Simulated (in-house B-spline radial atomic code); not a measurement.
# Sr⁺: RPA and G0W0 on different mean-field starts

Aim: see how far the highest quasi-particle level and the RPA correlation energy of Sr⁺ depend on the orbitals that they are built on.

The numbers are computed with an in-house B-spline radial atomic code, version 1 (RPA, second order, AC-SOSEX and G0W0 (contour deformation) on a non-relativistic mean field, all electrons; no spin-orbit coupling, Breit or QED terms), except any that are marked as measured or tabulated.

## 1. The system

```
element               : strontium (Z = 38)
charge                : +1
electrons             : 37
configuration         : [Kr] 5s1
next ion, run as well : [Ar] 3d10 4s2 4p6
Hamiltonian           : non-relativistic, point nucleus
starts                : Hartree-Fock, LDA (VWN5), PBE, PBE0, r2SCAN, HSE06, B3LYP, SCAN, TPSS, BHandHLYP, CAM-B3LYP, LC-ωPBE, ωB97X, PBEsol, BLYP, r2SCAN0, exchange-only LDA
```

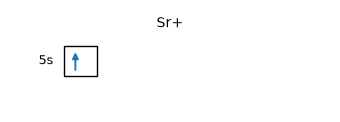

The shells outside the core, filled by Hund's rule for the drawing.

## 2. Hartree-Fock start

Settings, as recorded:

```ini
Z = 38
electrons = 37.0
configuration = [Kr] 5s1
hamiltonian = nr
method = hf
lmax = 9
spin_polarised = True
box_radius = 23.78
intervals = 54
```

Launch:

```bash
> python run_gw.py task.json out
```

One command runs all members of the session, one after another, from task.json.

Further steps of the session: LDA (VWN5) start; PBE start; PBE0 start; r2SCAN start; HSE06 start; B3LYP start; SCAN start; TPSS start; BHandHLYP start; CAM-B3LYP start; LC-ωPBE start; ωB97X start; PBEsol start; BLYP start; r2SCAN0 start; Exchange-only LDA start.

Q: Predict the outcome of this session. Wanted: highest level, mean field; highest level, G0W0; RPA correlation energy; RPA+SOSEX.

**Answer**, as computed:

| quantity | value |
| --- | --- |
| highest level, mean field (range over the runs) | -10.77 to -8.15 eV |
| highest level, G0W0 (range over the runs) | -11.38 to -11.13 eV |
| RPA correlation energy | -2.704 to -2.453 hartree |
| RPA+SOSEX | -1.8768 to -1.7078 hartree |
| runs without a result | 1 of 17 |
| measured ionisation energy (5s shell) | 11.030 eV (NIST Atomic Spectra Database, ionization energies) |
| G0W0 removal energy less that value | +0.101 to +0.348 eV |

**Reading.** G0W0 turns a spread of 2.62 eV among the starts into one of 0.25 eV, 9.5 % of it. On the semilocal starts the correction is downwards, 2.6 to 3.2 eV, since their self-interaction lifts occupied levels. RPA gives the most correlation on LDA (VWN5) and the least on Hartree-Fock (9.3 % apart); over the runs it loosely follows the gap of the start, as smaller excitation energies give more correlation. The measured ionisation energy is 11.030 eV; G0W0 misses it by +0.10 eV at best (on Hartree-Fock) and +0.35 eV at worst (on LDA (VWN5)). Relativity, left out here, binds an s electron more tightly: it would raise the computed values, so agreement here owes something to cancelling errors. Read as a removal energy, the bare PBE level is off by -2.48 eV (-22 %) and the nearest bare level, LC-ωPBE's, by -0.264 eV. As differences of total energies the mean miss over the starts is 0.24 eV for mean field, 0.24 eV for RPA, 0.27 eV for RPA+SOSEX. For so heavy an element the non-relativistic levels are a model, not the real atom's.

**Sources of the measured values.**

From NIST Atomic Spectra Database, ionization energies: ionisation energy of Sr⁺ 11.0303 eV.

Timing: 17 timed runs behind this (1 unconverged or failed) lasted 3.3 to 7.1 s of wall time each (median 4.9 s), on one thread of Intel Xeon Platinum 8375C (Ice Lake). The hosts were shared, so the times are rough.
